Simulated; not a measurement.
# GaCuSe2 (I-42d): pressure against volume, fitted and tested on a withheld row

System: GaCuSe2 (I-42d), 2 Cu, 2 Ga and 4 Se in the cell. From the study “GaCuSe2 (I-42d): zone-centre modes under pressure”.

Method: DFT PBEsol, scalar-relativistic, plane waves, PAW; PAW set soft_1. Settings shared by all rows: cutoff 420 eV, 8×8×8 k-mesh. 2 further members of the series met a limit of time or did not converge and are missing. At volume ratio 1.02 and 1.04 the gap on the mesh is under 0.05 eV, where mesh and smearing no longer suit, so these members are left out. The PAW files were made for PBE; the program adapts parts of them to the functional of the run, but their partial waves stay those of PBE, an approximation that was not tested in this session. Only the zone centre was solved, so an instability at another wavevector cannot show here.

Each row is one cell with its response, relaxed at fixed volume as far as symmetry leaves anything free; energies are extrapolated to zero smearing, and E0 is that at rest; members with a gap under 0.05 eV are left out; shape and atoms are relaxed in each cell where symmetry leaves them free.

Results; the value marked ? is withheld:

```
volume (Å³/atom)  pressure (GPa)
          20.188           5.100
          20.617           3.200
          21.047           1.508
          21.476               ?
          22.765          -3.578
```

Fit the rows given and predict the pressure at volume = 21.476 Å³/atom.

**Law.** The bulk modulus is B = −dP/d ln V, and it changes with volume, so the pressure is fitted as a parabola in u = ln(V/21.047). In symbols, P = c0 + c1 u + c2 u², with pressure in GPa.

**Fit.** Least squares on 4 rows gives c0 = 1.50391, c1 = -78.7882 and c2 = 178.759.

```
volume (Å³/atom)          u  computed      fit  computed − fit
          20.188   -0.04167     5.100   5.0974          0.0026
          20.617  -0.020642     3.200   3.2064         -0.0064
          21.047          0     1.508   1.5039          0.0041
          22.765   0.078466    -3.578  -3.5777         -0.0003
```

At V = 21.047, where u = 0, the slope gives B = −dP/d ln V = 78.8 GPa. The fit crosses zero pressure at u = 0.02, V = 21.47 Å³/atom.

**Prediction.** At volume = 21.476 Å³/atom, u = 0.020178, so the law predicts -0.0131 GPa. The computed value is 0.001 GPa, 0.0141 above the prediction. The row lies between fitted rows, so this is an interpolation.

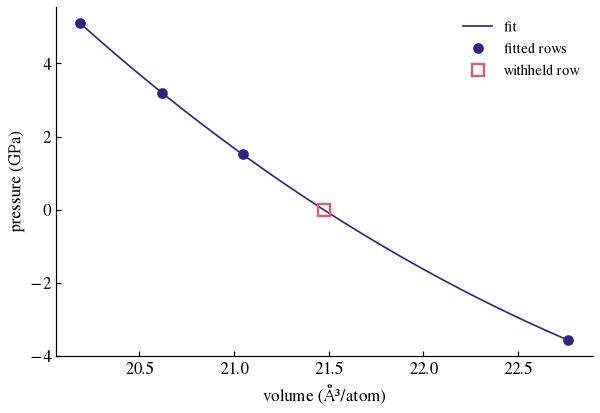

The rows, the fitted law and the withheld row.

Measured cost of this study's runs, whether or not they are used above (PBEsol, GaCuSe2, 8 atoms, k-mesh 8×8×8, cutoff 420 eV), all on 4 threads of Arm Neoverse V2, shared host:

| run | runs | wall time |
| --- | --- | --- |
| cell relaxation | 6 | 50 s to 2 min each |
| DFPT phonons | 5 | 17 to 20 min each |

[Logs are printed without paths, hosts, clocks, repeated set-up lines and the standing remarks that a program may print on its own settings, such as how far it seeks lower states.]

[Hosts, paths, dates, database ids (printed as entryN), source tags and the programs' standing remarks are cut or masked in the printed files.]
